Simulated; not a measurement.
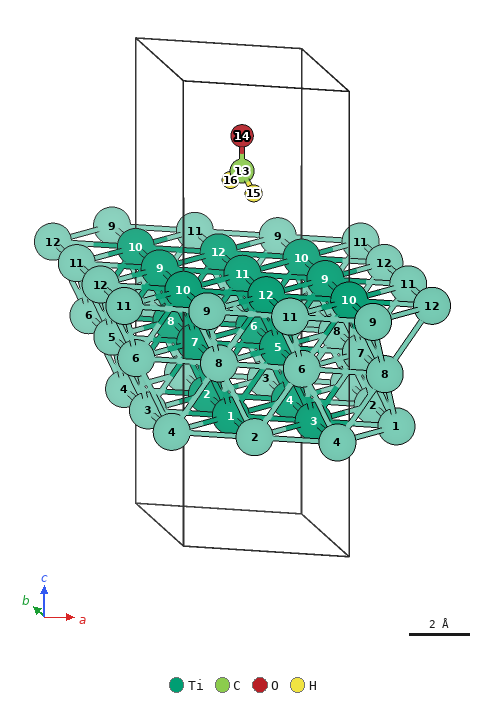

**Figure 1.** The input geometry (ball-and-stick view of the cell of the calculation, with the vacuum cut short, seen slightly off an axis; neighbours outside the cell are drawn fainter; atoms are numbered from 1 in the order of the input). An atom can appear more than once, as a periodic image.

# Geometry relaxation of Ti12H2CO (part 1 of 4)

The run: geometry relaxation of Ti12H2CO (slab, 16 atoms in the cell). Method and program: DFT PBE+D3(BJ), scalar-relativistic, plane waves, PAW, no spin polarisation.

The structure derives from an entry of the Crystallography Open Database. The input holds or restrains some coordinates. Forces given for the steps count only the free coordinates. It belongs to a series of runs on one base structure; here: 1 CH2O a cell, inverted, over a bridge Ti-Ti site. Figures and captions count atoms from 1; the log counts them from 0 in places.

## Input
```yaml
crystal:
  lattice:
    - [5.7102790045, 0.0, 0.0]
    - [-2.8551395022, 4.9452466806, 0.0]
    - [0.0, 0.0, 24.4241232833]
  atoms:
    - { symbol: Ti, position: [0.3333333333, 0.1666666667, 0.3275450221] }
    - { symbol: Ti, position: [0.3333333333, 0.6666666667, 0.3275450221] }
    - { symbol: Ti, position: [0.8333333333, 0.1666666667, 0.3275450221] }
    - { symbol: Ti, position: [0.8333333333, 0.6666666667, 0.3275450221] }
    - { symbol: Ti, position: [0.6666666667, 0.3333333333, 0.4195350723] }
    - { symbol: Ti, position: [0.6666666667, 0.8333333333, 0.4195350723] }
    - { symbol: Ti, position: [0.1666666667, 0.3333333333, 0.4195350723] }
    - { symbol: Ti, position: [0.1666666667, 0.8333333333, 0.4195350723] }
    - { symbol: Ti, position: [0.0, 0.5, 0.511338393] }
    - { symbol: Ti, position: [0.0, 0.0, 0.511338393] }
    - { symbol: Ti, position: [0.5, 0.5, 0.511338393] }
    - { symbol: Ti, position: [0.5, 0.0, 0.511338393] }
    - { symbol: C, position: [0.526457006, 0.6003705633, 0.6514539648] }
    - { symbol: O, position: [0.526457006, 0.6003705633, 0.7013841091] }
    - { symbol: H, position: [0.552914012, 0.4507411265, 0.629254601] }
    - { symbol: H, position: [0.5, 0.75, 0.629254601] }
basis:
  ecutwfc: 420
kpoints:
  mp_grid: { grid: [4, 4, 1] }
hamiltonian:
  xc: pbe
  dispersion: d3bj
scf:
  occupations: { method: gaussian, width: 0.1 }
output:
  forces: true
  eigenvalues: true
  write_density: true
  write_potential: true
  elf: true
  volumetric_format: npy
relax:
  adjacent_minimum: "off"
  f_tol: 0.04
  max_steps: 100
  constraints: [{ sites: [0, 1, 2, 3] }]
efield:
  axis: 3
  dipole_correction: true
  ramp_width: 0.04
```

Machine: 4 threads of Arm Neoverse V2, 24 GiB of memory available, shared host.

Launch command:
```bash
dft run input.yaml --threads 4 --pin off --max-ram 10240MiB --backend cpu --events-out ev --progress --plain --runs-dir out
```

## What the program printed
```
Engine: dft, aarch64-unknown-linux-gnu
Pseudopotentials: kind: paw
Pseudopotential: Ti, paw, valence charge 12, recommended cutoff 420 eV (normal), Ti.paw
Pseudopotential: C, paw, valence charge 4, recommended cutoff 420 eV (normal), C.paw
Pseudopotential: O, paw, valence charge 6, recommended cutoff 420 eV (normal), O.paw
Pseudopotential: H, paw, valence charge 1, recommended cutoff 420 eV (normal), H.paw
Functional definition: PBE
  parameter kappa = 0.804
  parameter beta = 0.06672455060314922
  exchange = pbe_x(kappa = kappa, mu = beta*pi^2/3)
  correlation = pbe_c(beta = beta)
Crystal: 16 atoms, lattice volume = 689.706 Å³
Basis set: ecut = 420 eV, 13533 PW (Γ), exchange–correlation on 80×80×360 points (8 copies of the dense FFT grid, shifted against one another)
Bands: 94, of which v1, the nominal top of the filled ones, is band 78 counted from 1 (77 counted from 0)
Symmetry: 1 space group operations
Space group: P1 (ITA 1), of the structure as read, at distance tolerance 8.8e-5 Å
k-points: 10 of 16 (time reversal used)
Non-local potential: Ti, projectors of the file, l = 0: 3, l = 1: 2, l = 2: 3, l = 3: 1
Non-local potential: C, projectors of the file, l = 0: 2, l = 1: 2, l = 2: 1
Non-local potential: O, projectors of the file, l = 0: 2, l = 1: 2, l = 2: 1
Non-local potential: H, projectors of the file, l = 0: 2, l = 1: 1
PAW form: soft (Blöchl's): semilocal exchange-correlation on the pseudo side does not see the compensation charge
PAW one-centre angular grid: Ti, 590 points (default); XC on 64 Gauss nodes
PAW one-centre angular grid: C, 110 points (default); XC on 64 Gauss nodes
PAW one-centre angular grid: O, 110 points (default); XC on 64 Gauss nodes
PAW one-centre angular grid: H, 110 points (default); XC on 64 Gauss nodes
Initial density: superposition of atomic densities (neutral atoms: chi_scale 0, normalization atom), corrected by the library's trained network
Initial wavefunctions: pseudopotential atomic-orbital guess
Functional: x = pbe(κ = 0.804, μ = 0.2195149727645171), c = pbe(β = 0.06672455060314922)
SCF iter   1: F=—  HF=-30842.723695 eV  |F-HF|=—  |Δ(HF+E_count)|=         —  Δρ=5.62e-3  dr2=7.89e-1  ethr=1.77e-3  p=-0.223 e·Å  D=-5.85e-2 V/Å  ΔV_dip=1.43 eV  dr2_dipole=1.76e-1  V_vac-E_F(+/−)=5.67/4.25 eV  ⟨swp⟩=9.8  Hψ=4588  notcnv=0
efield: sawtooth ramp at fractional position 0.9945 (placed from the atoms, in the widest stretch of the axis that holds none; the zero of the levels goes with the place), width 0.0400; the density the first Hamiltonian is built on has a dipole p = -0.223 e·Å; the dipole correction subtracts the counter field D = -5.85e-2 V/Å, which shifts the + side's vacuum level by +1.43 eV against the − side's; the planar-averaged density in the ramp window peaks in size at 1.1e-4 e/Å³
preconditioner: auto → LDOS  [metal: Δε(μ)=0.025 eV  Ē_g=3.061 eV  σ=0.100 eV  W_gap=0.14  n_scr=94 (ndim 8)  ℏωp=10.8 eV  f_vac=0.582  D(μ)=20.54/eV (n_scr^D=138)  β→1.0]
SCF iter   2: F=—  HF=-30842.693469 eV  |F-HF|=—  |Δ(HF+E_count)|=   3.02e-2  Δρ=3.53e-3  dr2=1.47e-1  ethr=5.06e-4  p=-0.280 e·Å  D=-7.36e-2 V/Å  ΔV_dip=1.80 eV  dr2_dipole=1.47e-2  V_vac-E_F(+/−)=6.40/4.60 eV  ⟨swp⟩=2.2  Hψ=1489  notcnv=0  defer=34
SCF iter   3: F=—  HF=-30842.682506 eV  |F-HF|=—  |Δ(HF+E_count)|=   1.10e-2  Δρ=1.29e-3  dr2=1.62e-2  ethr=9.41e-5  p=-0.271 e·Å  D=-7.11e-2 V/Å  ΔV_dip=1.74 eV  dr2_dipole=6.12e-4  V_vac-E_F(+/−)=6.31/4.58 eV  ⟨swp⟩=2.0  Hψ=1498  notcnv=0  defer=13
SCF iter   4: F=—  HF=-30842.681431 eV  |F-HF|=—  |Δ(HF+E_count)|=   1.08e-3  Δρ=5.50e-4  dr2=2.30e-3  ethr=1.04e-5  p=-0.273 e·Å  D=-7.15e-2 V/Å  ΔV_dip=1.75 eV  dr2_dipole=5.44e-6  V_vac-E_F(+/−)=6.36/4.61 eV  ⟨swp⟩=2.1  Hψ=1216  notcnv=0  defer=13
SCF iter   5: F=—  HF=-30842.681260 eV  |F-HF|=—  |Δ(HF+E_count)|=   1.71e-4  Δρ=1.42e-4  dr2=2.41e-4  ethr=1.47e-6  p=-0.272 e·Å  D=-7.13e-2 V/Å  ΔV_dip=1.74 eV  dr2_dipole=1.44e-5  V_vac-E_F(+/−)=6.37/4.63 eV  ⟨swp⟩=3.0  Hψ=1307  notcnv=0  defer=13
SCF iter   6: F=-30842.681353 eV  HF=-30842.681357 eV  |F-HF|=3.85e-6  |Δ(HF+E_count)|=   9.76e-5  Δρ=5.95e-5  dr2=3.25e-5  ethr=2.56e-8  p=-0.271 e·Å  D=-7.11e-2 V/Å  ΔV_dip=1.74 eV  dr2_dipole=2.98e-6  V_vac-E_F(+/−)=6.38/4.64 eV  ⟨swp⟩=23.7  Hψ=9766  notcnv=0
SCF 1 converged in 6 iterations: F = -30842.681353 eV  dr2 = 3.25e-5
  greatest PAW one-centre occupation: 0.999 electrons in one spin orbital (limit 2), on the Ti atom at site 5 (counted from 0), in its partial waves of l = 0
relax step   1: F+E_penalty+E_count = -30842.68135330 eV  Δ(F+E_penalty+E_count) = +0.000e0 eV  max|allowed force component| = 2.589e0 eV/Å  Δτ_max = 0.0000 Å  (6 SCF iters, dr2 threshold 4.00e-5 eV, accepted)
Initial density: handed on by an earlier stage of this run
Initial wavefunctions: those handed on with the density
iter 1 solved again at ethr=1.32e-4 eV; its pass at ethr=3.10e-3 eV (dr2=2.06e-1 eV) is discarded
SCF iter   1: F=—  HF=-30842.767495 eV  |F-HF|=—  |Δ(HF+E_count)|=         —  Δρ=9.10e-3  dr2=2.17e-1  ethr=1.32e-4  p=-0.271 e·Å  D=-7.11e-2 V/Å  ΔV_dip=1.74 eV  dr2_dipole=1.44e-4  V_vac-E_F(+/−)=6.38/4.64 eV  ⟨swp⟩=2.0  Hψ=3118  notcnv=0  defer=6
efield: sawtooth ramp at fractional position 0.9945 (handed on by an earlier solve), width 0.0400; the density the first Hamiltonian is built on has a dipole p = -0.271 e·Å; the dipole correction subtracts the counter field D = -7.11e-2 V/Å, which shifts the + side's vacuum level by +1.74 eV against the − side's; the planar-averaged density in the ramp window peaks in size at 3.5e-6 e/Å³
preconditioner: auto → LDOS  [metal: Δε(μ)=0.020 eV  Ē_g=2.993 eV  σ=0.100 eV  W_gap=0.11  n_scr=94 (ndim 8)  ℏωp=10.8 eV  f_vac=0.582  D(μ)=22.89/eV (n_scr^D=174)  β→1.0]
SCF iter   2: F=—  HF=-30842.746106 eV  |F-HF|=—  |Δ(HF+E_count)|=   2.14e-2  Δρ=1.42e-3  dr2=2.55e-2  ethr=1.32e-4  p=-0.241 e·Å  D=-6.34e-2 V/Å  ΔV_dip=1.55 eV  dr2_dipole=1.99e-3  V_vac-E_F(+/−)=6.19/4.64 eV  ⟨swp⟩=2.0  Hψ=1236  notcnv=0  defer=6
SCF iter   3: F=—  HF=-30842.743291 eV  |F-HF|=—  |Δ(HF+E_count)|=   2.81e-3  Δρ=6.03e-4  dr2=5.13e-3  ethr=1.63e-5  p=-0.244 e·Å  D=-6.39e-2 V/Å  ΔV_dip=1.56 eV  dr2_dipole=1.08e-4  V_vac-E_F(+/−)=6.20/4.64 eV  ⟨swp⟩=3.0  Hψ=1446  notcnv=0  defer=6
SCF iter   4: F=—  HF=-30842.742567 eV  |F-HF|=—  |Δ(HF+E_count)|=   7.24e-4  Δρ=1.60e-4  dr2=4.98e-4  ethr=3.29e-6  p=-0.244 e·Å  D=-6.41e-2 V/Å  ΔV_dip=1.56 eV  dr2_dipole=8.34e-6  V_vac-E_F(+/−)=6.21/4.64 eV  ⟨swp⟩=2.1  Hψ=1234  notcnv=0  defer=6
SCF iter   5: F=—  HF=-30842.742537 eV  |F-HF|=—  |Δ(HF+E_count)|=   2.98e-5  Δρ=5.88e-5  dr2=1.05e-4  ethr=3.19e-7  p=-0.243 e·Å  D=-6.39e-2 V/Å  ΔV_dip=1.56 eV  dr2_dipole=4.92e-6  V_vac-E_F(+/−)=6.20/4.64 eV  ⟨swp⟩=3.0  Hψ=1259  notcnv=0  defer=6
SCF iter   6: F=-30842.742526 eV  HF=-30842.742543 eV  |F-HF|=1.71e-5  |Δ(HF+E_count)|=   6.26e-6  Δρ=4.03e-5  dr2=2.37e-5  ethr=6.41e-8  p=-0.243 e·Å  D=-6.37e-2 V/Å  ΔV_dip=1.55 eV  dr2_dipole=1.38e-7  V_vac-E_F(+/−)=6.20/4.64 eV  ⟨swp⟩=22.2  Hψ=9408  notcnv=0
SCF 2 converged in 6 iterations: F = -30842.742526 eV  dr2 = 2.37e-5
  greatest PAW one-centre occupation: 0.999 electrons in one spin orbital (limit 2), on the Ti atom at site 7 (counted from 0), in its partial waves of l = 0
relax step   2: F+E_penalty+E_count = -30842.74252583 eV  Δ(F+E_penalty+E_count) = -6.117e-2 eV  max|allowed force component| = 1.408e0 eV/Å  Δτ_max = 0.1477 Å  (6 SCF iters, dr2 threshold 1.00e-4 eV, accepted)
[... from here on the SCF iterations and repeated set-up lines of each step are left out, up to the last step ...]
SCF 3 converged in 6 iterations: F = -30842.763170 eV  dr2 = 5.40e-5
relax step   3: F+E_penalty+E_count = -30842.76316960 eV  Δ(F+E_penalty+E_count) = -2.064e-2 eV  max|allowed force component| = 7.187e-1 eV/Å  Δτ_max = 0.1946 Å  (6 SCF iters, dr2 threshold 1.00e-4 eV, accepted)
SCF 4 converged in 6 iterations: F = -30842.842792 eV  dr2 = 4.36e-5
relax step   4: F+E_penalty+E_count = -30842.84279230 eV  Δ(F+E_penalty+E_count) = -7.962e-2 eV  max|allowed force component| = 7.804e-1 eV/Å  Δτ_max = 0.1951 Å  (6 SCF iters, dr2 threshold 1.00e-4 eV, accepted)
SCF 5 converged in 6 iterations: F = -30842.970069 eV  dr2 = 1.36e-5
relax step   5: F+E_penalty+E_count = -30842.97006885 eV  Δ(F+E_penalty+E_count) = -1.273e-1 eV  max|allowed force component| = 1.470e0 eV/Å  Δτ_max = 0.1928 Å  (6 SCF iters, dr2 threshold 1.00e-4 eV, accepted)
SCF 6 converged in 6 iterations: F = -30843.226831 eV  dr2 = 1.95e-5
relax step   6: F+E_penalty+E_count = -30843.22683058 eV  Δ(F+E_penalty+E_count) = -2.568e-1 eV  max|allowed force component| = 2.004e0 eV/Å  Δτ_max = 0.1956 Å  (6 SCF iters, dr2 threshold 1.00e-4 eV, accepted)
SCF 7 converged in 6 iterations: F = -30843.587749 eV  dr2 = 3.26e-5
relax step   7: F+E_penalty+E_count = -30843.58774941 eV  Δ(F+E_penalty+E_count) = -3.609e-1 eV  max|allowed force component| = 1.999e0 eV/Å  Δτ_max = 0.1921 Å  (6 SCF iters, dr2 threshold 1.00e-4 eV, accepted)
SCF 8 converged in 7 iterations: F = -30843.558636 eV  dr2 = 1.66e-5
relax step   8: F+E_penalty+E_count = -30843.55863596 eV  Δ(F+E_penalty+E_count) = +2.911e-2 eV  max|allowed force component| = 3.553e0 eV/Å  Δτ_max = 0.1939 Å  (7 SCF iters, dr2 threshold 1.00e-4 eV, rejected (line search))
SCF 9 converged in 9 iterations: F = -30843.798284 eV  dr2 = 1.90e-8
relax step   9: F+E_penalty+E_count = -30843.79828439 eV  Δ(F+E_penalty+E_count) = -2.105e-1 eV  max|allowed force component| = 6.244e-1 eV/Å  Δτ_max = 0.0942 Å  (9 SCF iters, accepted)
SCF 10 converged in 6 iterations: F = -30843.899492 eV  dr2 = 1.72e-5
relax step  10: F+E_penalty+E_count = -30843.89949155 eV  Δ(F+E_penalty+E_count) = -1.012e-1 eV  max|allowed force component| = 5.708e-1 eV/Å  Δτ_max = 0.0972 Å  (6 SCF iters, dr2 threshold 3.80e-5 eV, accepted)
SCF 11 converged in 7 iterations: F = -30844.034217 eV  dr2 = 1.98e-6
relax step  11: F+E_penalty+E_count = -30844.03421696 eV  Δ(F+E_penalty+E_count) = -1.347e-1 eV  max|allowed force component| = 9.135e-1 eV/Å  Δτ_max = 0.1460 Å  (7 SCF iters, dr2 threshold 3.18e-5 eV, accepted)
SCF 12 converged in 5 iterations: F = -30844.319024 eV  dr2 = 7.46e-5
relax step  12: F+E_penalty+E_count = -30844.31902393 eV  Δ(F+E_penalty+E_count) = -2.848e-1 eV  max|allowed force component| = 1.783e0 eV/Å  Δτ_max = 0.1930 Å  (5 SCF iters, dr2 threshold 1.00e-4 eV, accepted)
SCF 13 converged in 5 iterations: F = -30844.681224 eV  dr2 = 2.99e-5
relax step  13: F+E_penalty+E_count = -30844.68122440 eV  Δ(F+E_penalty+E_count) = -3.622e-1 eV  max|allowed force component| = 2.663e0 eV/Å  Δτ_max = 0.1927 Å  (5 SCF iters, dr2 threshold 1.00e-4 eV, accepted)
SCF 14 converged in 6 iterations: F = -30845.084488 eV  dr2 = 8.49e-6
relax step  14: F+E_penalty+E_count = -30845.08448844 eV  Δ(F+E_penalty+E_count) = -4.033e-1 eV  max|allowed force component| = 2.446e0 eV/Å  Δτ_max = 0.1937 Å  (6 SCF iters, dr2 threshold 1.00e-4 eV, accepted)
SCF 15 converged in 7 iterations: F = -30845.462057 eV  dr2 = 1.51e-6
relax step  15: F+E_penalty+E_count = -30845.46205721 eV  Δ(F+E_penalty+E_count) = -3.776e-1 eV  max|allowed force component| = 5.295e-1 eV/Å  Δτ_max = 0.1914 Å  (7 SCF iters, dr2 threshold 1.00e-4 eV, accepted)
SCF 16 converged in 6 iterations: F = -30845.619749 eV  dr2 = 5.44e-6
relax step  16: F+E_penalty+E_count = -30845.61974938 eV  Δ(F+E_penalty+E_count) = -1.577e-1 eV  max|allowed force component| = 4.210e-1 eV/Å  Δτ_max = 0.1952 Å  (6 SCF iters, dr2 threshold 1.75e-5 eV, accepted)
SCF 17 converged in 7 iterations: F = -30845.741558 eV  dr2 = 2.20e-6
relax step  17: F+E_penalty+E_count = -30845.74155827 eV  Δ(F+E_penalty+E_count) = -1.218e-1 eV  max|allowed force component| = 4.163e-1 eV/Å  Δτ_max = 0.1930 Å  (7 SCF iters, dr2 threshold 1.11e-5 eV, accepted)
SCF 18 converged in 5 iterations: F = -30845.853829 eV  dr2 = 2.28e-5
relax step  18: F+E_penalty+E_count = -30845.85382862 eV  Δ(F+E_penalty+E_count) = -1.123e-1 eV  max|allowed force component| = 4.296e-1 eV/Å  Δτ_max = 0.1934 Å  (5 SCF iters, dr2 threshold 1.00e-4 eV, accepted)
SCF 19 converged in 5 iterations: F = -30845.948073 eV  dr2 = 2.15e-5
relax step  19: F+E_penalty+E_count = -30845.94807283 eV  Δ(F+E_penalty+E_count) = -9.424e-2 eV  max|allowed force component| = 2.131e-1 eV/Å  Δτ_max = 0.1956 Å  (5 SCF iters, dr2 threshold 1.00e-4 eV, accepted)
SCF 20 converged in 6 iterations: F = -30846.001072 eV  dr2 = 3.67e-6
relax step  20: F+E_penalty+E_count = -30846.00107233 eV  Δ(F+E_penalty+E_count) = -5.300e-2 eV  max|allowed force component| = 9.805e-1 eV/Å  Δτ_max = 0.1963 Å  (6 SCF iters, dr2 threshold 1.12e-5 eV, accepted)
SCF 21 converged in 5 iterations: F = -30846.086557 eV  dr2 = 4.24e-5
relax step  21: F+E_penalty+E_count = -30846.08655713 eV  Δ(F+E_penalty+E_count) = -8.548e-2 eV  max|allowed force component| = 1.049e0 eV/Å  Δτ_max = 0.2000 Å  (5 SCF iters, dr2 threshold 1.00e-4 eV, accepted)
SCF 22 converged in 5 iterations: F = -30846.206484 eV  dr2 = 5.47e-5
relax step  22: F+E_penalty+E_count = -30846.20648416 eV  Δ(F+E_penalty+E_count) = -1.199e-1 eV  max|allowed force component| = 1.052e0 eV/Å  Δτ_max = 0.1948 Å  (5 SCF iters, dr2 threshold 1.00e-4 eV, accepted)
SCF 23 converged in 6 iterations: F = -30846.316021 eV  dr2 = 6.88e-6
relax step  23: F+E_penalty+E_count = -30846.31602063 eV  Δ(F+E_penalty+E_count) = -1.095e-1 eV  max|allowed force component| = 1.497e0 eV/Å  Δτ_max = 0.1964 Å  (6 SCF iters, dr2 threshold 1.00e-4 eV, accepted)
SCF 24 converged in 6 iterations: F = -30846.434994 eV  dr2 = 1.14e-5
relax step  24: F+E_penalty+E_count = -30846.43499384 eV  Δ(F+E_penalty+E_count) = -1.190e-1 eV  max|allowed force component| = 1.794e0 eV/Å  Δτ_max = 0.1994 Å  (6 SCF iters, dr2 threshold 1.00e-4 eV, accepted)
SCF 25 converged in 6 iterations: F = -30846.527710 eV  dr2 = 1.49e-5
relax step  25: F+E_penalty+E_count = -30846.52770976 eV  Δ(F+E_penalty+E_count) = -9.272e-2 eV  max|allowed force component| = 8.476e-1 eV/Å  Δτ_max = 0.1951 Å  (6 SCF iters, dr2 threshold 1.00e-4 eV, accepted)
SCF 26 converged in 6 iterations: F = -30846.561736 eV  dr2 = 1.28e-5
relax step  26: F+E_penalty+E_count = -30846.56173633 eV  Δ(F+E_penalty+E_count) = -3.403e-2 eV  max|allowed force component| = 2.128e-1 eV/Å  Δτ_max = 0.1923 Å  (6 SCF iters, dr2 threshold 1.00e-4 eV, accepted)
SCF 27 converged in 7 iterations: F = -30846.578935 eV  dr2 = 4.70e-7
relax step  27: F+E_penalty+E_count = -30846.57893468 eV  Δ(F+E_penalty+E_count) = -1.720e-2 eV  max|allowed force component| = 7.766e-2 eV/Å  Δτ_max = 0.1148 Å  (7 SCF iters, dr2 threshold 2.86e-6 eV, accepted)
SCF 28 converged in 8 iterations: F = -30846.582000 eV  dr2 = 1.58e-8
relax step  28: F+E_penalty+E_count = -30846.58200012 eV  Δ(F+E_penalty+E_count) = -3.065e-3 eV  max|allowed force component| = 6.730e-2 eV/Å  Δτ_max = 0.0751 Å  (8 SCF iters, accepted)
SCF 29 converged in 7 iterations: F = -30846.582763 eV  dr2 = 2.17e-8
relax step  29: F+E_penalty+E_count = -30846.58276293 eV  Δ(F+E_penalty+E_count) = -7.628e-4 eV  max|allowed force component| = 4.044e-2 eV/Å  Δτ_max = 0.0311 Å  (7 SCF iters, accepted)
SCF iter   1: F=—  HF=-30846.584557 eV  |F-HF|=—  |Δ(HF+E_count)|=         —  Δρ=1.05e-3  dr2=6.06e-3  ethr=6.97e-5  p=-0.130 e·Å  D=-3.41e-2 V/Å  ΔV_dip=0.83 eV  dr2_dipole=7.35e-6  V_vac-E_F(+/−)=5.40/4.57 eV  ⟨swp⟩=3.0  Hψ=1595  notcnv=0  defer=32
efield: sawtooth ramp at fractional position 0.9945 (handed on by an earlier solve), width 0.0400; the density the first Hamiltonian is built on has a dipole p = -0.130 e·Å; the dipole correction subtracts the counter field D = -3.41e-2 V/Å, which shifts the + side's vacuum level by +0.83 eV against the − side's; the planar-averaged density in the ramp window peaks in size at 2.3e-6 e/Å³
preconditioner: auto → LDOS  [metal: Δε(μ)=0.009 eV  Ē_g=3.172 eV  σ=0.100 eV  W_gap=0.05  n_scr=94 (ndim 8)  ℏωp=10.8 eV  f_vac=0.610  D(μ)=21.37/eV (n_scr^D=150)  β→1.0]
SCF iter   2: F=—  HF=-30846.583624 eV  |F-HF|=—  |Δ(HF+E_count)|=   9.33e-4  Δρ=4.29e-4  dr2=1.47e-3  ethr=3.88e-6  p=-0.129 e·Å  D=-3.40e-2 V/Å  ΔV_dip=0.83 eV  dr2_dipole=7.84e-6  V_vac-E_F(+/−)=5.39/4.56 eV  ⟨swp⟩=3.0  Hψ=1704  notcnv=0  defer=32
SCF iter   3: F=—  HF=-30846.583425 eV  |F-HF|=—  |Δ(HF+E_count)|=   1.99e-4  Δρ=9.24e-5  dr2=8.64e-5  ethr=9.45e-7  p=-0.129 e·Å  D=-3.39e-2 V/Å  ΔV_dip=0.83 eV  dr2_dipole=3.29e-6  V_vac-E_F(+/−)=5.39/4.56 eV  ⟨swp⟩=2.1  Hψ=1464  notcnv=0  defer=32
SCF iter   4: F=—  HF=-30846.583379 eV  |F-HF|=—  |Δ(HF+E_count)|=   4.56e-5  Δρ=2.68e-5  dr2=7.21e-6  ethr=5.54e-8  p=-0.129 e·Å  D=-3.39e-2 V/Å  ΔV_dip=0.83 eV  dr2_dipole=4.74e-8  V_vac-E_F(+/−)=5.39/4.56 eV  ⟨swp⟩=3.0  Hψ=1595  notcnv=0  defer=32
SCF iter   5: F=—  HF=-30846.583382 eV  |F-HF|=—  |Δ(HF+E_count)|=   2.27e-6  Δρ=9.32e-6  dr2=7.22e-7  ethr=4.62e-9  p=-0.129 e·Å  D=-3.39e-2 V/Å  ΔV_dip=0.83 eV  dr2_dipole=1.31e-8  V_vac-E_F(+/−)=5.39/4.56 eV  ⟨swp⟩=2.6  Hψ=1454  notcnv=0  defer=32
SCF iter   6: F=-30846.583383 eV  HF=-30846.583383 eV  |F-HF|=4.78e-7  |Δ(HF+E_count)|=   1.13e-6  Δρ=3.26e-6  dr2=5.89e-8  ethr=6.41e-11  p=-0.129 e·Å  D=-3.39e-2 V/Å  ΔV_dip=0.83 eV  dr2_dipole=2.45e-10  V_vac-E_F(+/−)=5.39/4.56 eV  ⟨swp⟩=18.6  Hψ=7614  notcnv=0
SCF 30 converged in 6 iterations: F = -30846.583383 eV  dr2 = 5.89e-8
relax step  30: F+E_penalty+E_count = -30846.58338338 eV  Δ(F+E_penalty+E_count) = -6.205e-4 eV  max|allowed force component| = 2.011e-2 eV/Å  Δτ_max = 0.0212 Å  (6 SCF iters, accepted)
```

Timing: the PBE+D3(BJ) relaxation behind this (16 atoms in its input) took 9.6 min on 4 threads of Arm Neoverse V2. The machine was shared with other jobs. The program was a development build.
